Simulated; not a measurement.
## CsAu: single-point calculation

The run: single-point calculation of CsAu (Pm-3m, 2 atoms in the cell). Method and program: DFT PBE, scalar-relativistic, plane waves, PAW, no spin polarisation.

The structure derives from an entry of the Crystallography Open Database. Figures and captions count atoms from 1; the log counts them from 0 in places.

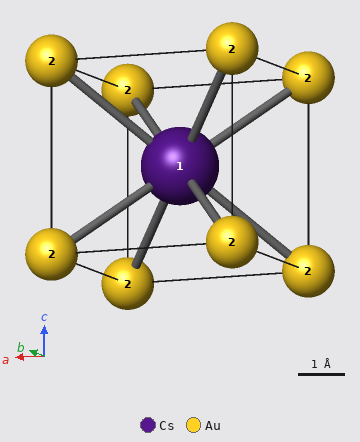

**Figure 1.** The structure as given in the input (ball-and-stick view of the cell of the calculation, seen at an oblique angle; atoms are numbered from 1 in the order of the input). Near neighbours in the crystal (not all of them lie inside the picture): Cs has 8 Au at 3.70 Å; Au has 8 Cs at 3.70 Å.

Input file
```yaml
crystal:
  lattice:
    - [4.2721462833, 0.0, 0.0]
    - [0.0, 4.2721462833, 0.0]
    - [0.0, 0.0, 4.2721462833]
  atoms:
    - { symbol: Cs, position: [0.5, 0.5, 0.5] }
    - { symbol: Au, position: [0.0, 0.0, 0.0] }
basis:
  ecutwfc: 420
  ecutrho_ratio: 4
kpoints:
  mp_grid: { grid: [8, 8, 8] }
hamiltonian:
  xc: pbe
scf:
  occupations: { method: gaussian, width: 0.05 }
output:
  forces: true
  stress: true
  eigenvalues: true
```

Run as:
```bash
dft run input.yaml --threads 8 --pin off --max-ram 15360MiB --backend cpu --events-out ev --progress --plain --runs-dir out
```

The program's output
```
Engine: dft, x86_64-unknown-linux-gnu
Pseudopotentials: kind: paw
Pseudopotential: Cs, paw, valence charge 9, recommended cutoff 420 eV (normal), Cs.paw
Pseudopotential: Au, paw, valence charge 19, recommended cutoff 420 eV (normal), Au.paw
Functional definition: PBE
  parameter kappa = 0.804
  parameter beta = 0.06672455060314922
  exchange = pbe_x(kappa = kappa, mu = beta*pi^2/3)
  correlation = pbe_c(beta = beta)
Crystal: 2 atoms, lattice volume = 77.972 Å³
Basis set: ecut = 420 eV, 1503 PW (Γ), exchange–correlation on 60×60×60 points (8 copies of the dense FFT grid, shifted against one another)
Bands: 18, of which v1, the nominal top of the filled ones, is band 14 counted from 1 (13 counted from 0)
Symmetry: 48 space group operations
Space group: Pm-3m (ITA 221), of the structure as read, at distance tolerance 4.3e-5 Å
k-points: 35 of 512
Non-local potential: Cs, projectors of the file, l = 0: 3, l = 1: 2, l = 2: 2, l = 3: 2
Non-local potential: Au, projectors of the file, l = 0: 3, l = 1: 2, l = 2: 2, l = 3: 1
PAW form: soft (Blöchl's): semilocal exchange-correlation on the pseudo side does not see the compensation charge
PAW one-centre angular grid: Cs, 194 points (default); XC on 64 Gauss nodes
PAW one-centre angular grid: Au, 590 points (default); XC on 64 Gauss nodes
Initial density: superposition of atomic densities (neutral atoms: chi_scale 0, normalization atom), corrected by the library's trained network
Initial wavefunctions: pseudopotential atomic-orbital guess
Functional: x = pbe(κ = 0.804, μ = 0.2195149727645171), c = pbe(β = 0.06672455060314922)
SCF iter   1: F=—  HF=-18820.717990 eV  |F-HF|=—  |Δ(HF+E_count)|=         —  Δρ=7.04e-4  dr2=4.91e-4  ethr=1.77e-3  ⟨swp⟩=6.1  Hψ=3219  notcnv=0
preconditioner: auto → Resta (q_TF=auto, 2.300 Å⁻¹)  ε∞=5.7  [insulator: Δε(μ)=0.998 eV  Ē_g=8.200 eV  σ=0.050 eV  W_gap=1.00  n_scr=18 (ndim 8)  ℏωp=17.8 eV  f_vac=0.000  D(μ)=0.00/eV (n_scr^D=0)  ε∞_Penn≈5.7]
SCF iter   2: F=—  HF=-18820.719438 eV  |F-HF|=—  |Δ(HF+E_count)|=   1.45e-3  Δρ=3.07e-4  dr2=5.43e-5  ethr=1.75e-6  ⟨swp⟩=2.6  Hψ=1437  notcnv=0
SCF iter   3: F=—  HF=-18820.719556 eV  |F-HF|=—  |Δ(HF+E_count)|=   1.18e-4  Δρ=1.84e-4  dr2=1.62e-5  ethr=1.94e-7  ⟨swp⟩=2.0  Hψ=840  notcnv=0
SCF iter   4: F=—  HF=-18820.719663 eV  |F-HF|=—  |Δ(HF+E_count)|=   1.06e-4  Δρ=3.36e-5  dr2=8.74e-7  ethr=5.80e-8  ⟨swp⟩=2.0  Hψ=980  notcnv=0
iter 5 did not close the SCF: its close was put off for the readings that it lacked (scf_convergence_deferred on its scf_iter line)
SCF iter   5: F=-18820.719664 eV  HF=-18820.719664 eV  |F-HF|=8.89e-8  |Δ(HF+E_count)|=   1.73e-6  Δρ=1.16e-5  dr2=9.06e-8  ethr=3.12e-9  ⟨swp⟩=2.0  Hψ=935  notcnv=0
SCF iter   6: F=-18820.719664 eV  HF=-18820.719664 eV  |F-HF|=1.11e-9  |Δ(HF+E_count)|=   1.30e-7  Δρ=2.02e-6  dr2=2.89e-9  ethr=3.24e-10  ⟨swp⟩=3.0  Hψ=2574  notcnv=0
SCF 1 converged in 6 iterations: F = -18820.719664 eV  dr2 = 2.89e-9
  greatest PAW one-centre occupation: 1.000 electrons in one spin orbital (limit 2), on the Au atom at site 1 (counted from 0), in its partial waves of l = 0
```

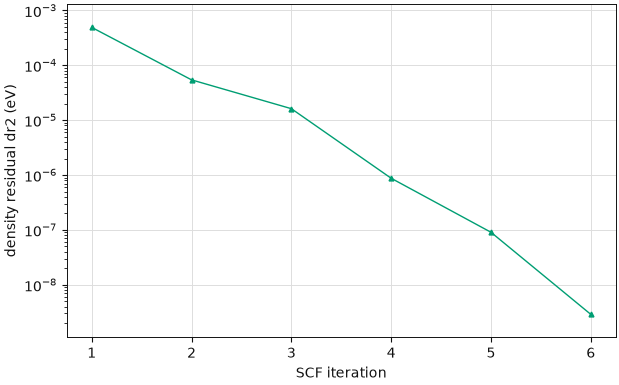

**Figure 2.** Convergence of the self-consistent field: density residual dr2 against the SCF iteration. The residual falls at every step.

```
SCF converged after 6 iterations
Free energy (F): -18820.719664 eV
Harris-Foulkes:  -18820.719664 eV  (|F-HF|=1.11e-9)
Internal energy: -18820.719664 eV  (E = F + TS)
E sigma→0 (E₀):  -18820.719664 eV
Fermi energy:    7.510318 eV
--- Per-component energies (eV) ---
  E_band       = -457.623278
  E_kinetic    = 751.318548
  E_local      = -3319.693532  (includes V_loc(G=0)·N_el)
  E_nonlocal   = 103.314696
  E_hartree    = 1397.213373
  E_xc         = -402.904767
  E_vxc        = -402.140134  (∫ρ·V_xc dr)
  E_paw        = -14774.254290  (= ΣΔE_a)
  E_vpaw       = -384.854314  (= ΣTr[D̂ρ^β])
  E_aug_tail   = 0.001413  (compensation charges beyond the density's cutoff)
  E_ewald      = -2575.715106
  E_smearing   = -0.000000  (= −TS)
  E_closure    = 0.000000  (closes the sum)
  Σ components = -18820.719664   (vs F -18820.719664, Δ=0.00e0)
--- Forces (eV/Å), atoms counted from 1 ---
  atom   1  Cs     0.00000000     0.00000000     0.00000000
  atom   2  Au     0.00000000     0.00000000    -0.00000000
  max |Σ_I F_I| component: 5.67e-31 eV/Å
--- Stress (GPa, compression-positive) ---
        0.840567      -0.000000       0.000000
        0.000000       0.840567      -0.000000
        0.000000      -0.000000       0.840567
  P = ⅓ Tr σ = 0.8406 GPa (8.406 kbar)
--- Band table (eV; the first three rows and the last of 35) ---
  k-point 0: bands = ["-96.5059", "-47.9602", "-47.9602", "-47.9602", "-14.4571", "-1.0287", "-1.0287", "-1.0287", "4.0192", "4.5330", "4.5330", "4.9336", "4.9336", "4.9336", "11.0602", "11.0602", "13.4758", "13.4758"]
  k-point 1: bands = ["-96.5059", "-47.9602", "-47.9602", "-47.9602", "-14.4496", "-1.1653", "-1.0218", "-1.0218", "4.2358", "4.5465", "4.5957", "4.9352", "4.9352", "4.9381", "10.9498", "11.0589", "12.9603", "12.9875"]
  k-point 2: bands = ["-96.5059", "-47.9604", "-47.9601", "-47.9601", "-14.4312", "-1.4646", "-1.0051", "-1.0051", "4.5794", "4.6975", "4.8497", "4.9404", "4.9404", "4.9488", "10.0130", "11.0554", "12.2348", "12.2348"]
  k-point 34: bands = ["-96.5059", "-47.9605", "-47.9605", "-47.9605", "-14.3114", "-1.5410", "-1.5410", "-1.5410", "4.9499", "4.9499", "4.9499", "5.1613", "5.1613", "7.0191", "8.6209", "8.6209", "8.6209", "16.0126"]
```

Summary

- outcome: converged
- space group (tolerance 0.01 Å): Pm-3m (221)
- electrons treated: 28
- free energy: −18820.7197 eV
- Fermi energy: 7.510 eV
- gap on the k-point mesh: 0.99 eV
- pressure: 0.84 GPa
- largest force (length of the vector): under 0.001 eV/Å
- hardware: 8 threads of Intel Xeon @ 2.90GHz (Ice Lake), 32 GiB of memory available, shared host
- wall time: 0.54 s (CPU time 2.6 s)
- peak memory: 0.47 GiB

Spin–orbit coupling is left out, which matters for Au.
